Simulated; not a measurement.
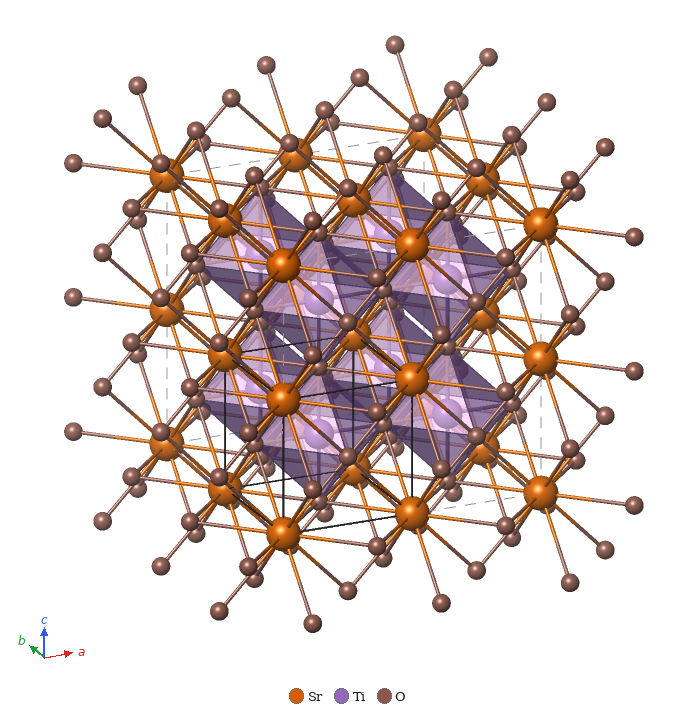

Polyhedral representation of a periodic structure, projected from a general direction. 2×2×2 cells are drawn; the solid outline is the simulation cell. A few atoms beyond the faces are included.

The program read this input:
```yaml
crystal:
  lattice:
    - [3.8197500128, 0.0, 0.0]
    - [0.0, 3.8197500128, 0.0]
    - [0.0, 0.0, 3.8752437387]
  atoms:
    - { symbol: Sr, position: [0.0, 0.0, 0.0] }
    - { symbol: Ti, position: [0.5, 0.5, 0.5] }
    - { symbol: O, position: [0.0, 0.5, 0.5] }
    - { symbol: O, position: [0.5, 0.0, 0.5] }
    - { symbol: O, position: [0.5, 0.5, 0.0] }
basis:
  ecutwfc: 420
kpoints:
  mp_grid: { grid: [9, 9, 9] }
  band_path: { path: [VBM, CBM], npoints: 2 }
hamiltonian:
  xc: lda
scf:
  occupations: { method: gaussian, width: 0.02 }
output:
  forces: true
  stress: true
  eigenvalues: true
```
Run as:
```sh
dft run input.yaml --threads 4 --pin off --max-ram 8192MiB --backend cpu --events-out ev --progress --plain --runs-dir out
```

Computational set-up: DFT LDA, scalar-relativistic, plane waves, PAW, an energy cutoff of 420 eV, k-mesh 9×9×9, Gaussian smearing of 0.02 eV, no spin polarisation.

Question: Predict the gap.

Answer: A semiconductor at this level, with a gap of 1.84 eV, indirect; the smallest direct gap is 2.17 eV.

Question: What is the computed pressure?

Answer: The computed pressure is 2.7 GPa (compressed: it would expand). The stress isn't hydrostatic: its largest component is 4.0 GPa.

The cell started as a structure listed in the Materials Project. The cell was then strained or its atoms displaced on purpose. It went into a calculation with the program.

Cost: the LDA single point behind this (5 atoms in its input) took 3.9 s of wall time on 4 threads of Arm Neoverse V1, with a peak memory of 0.4 GiB. The host was shared with other jobs. The program was a development build.
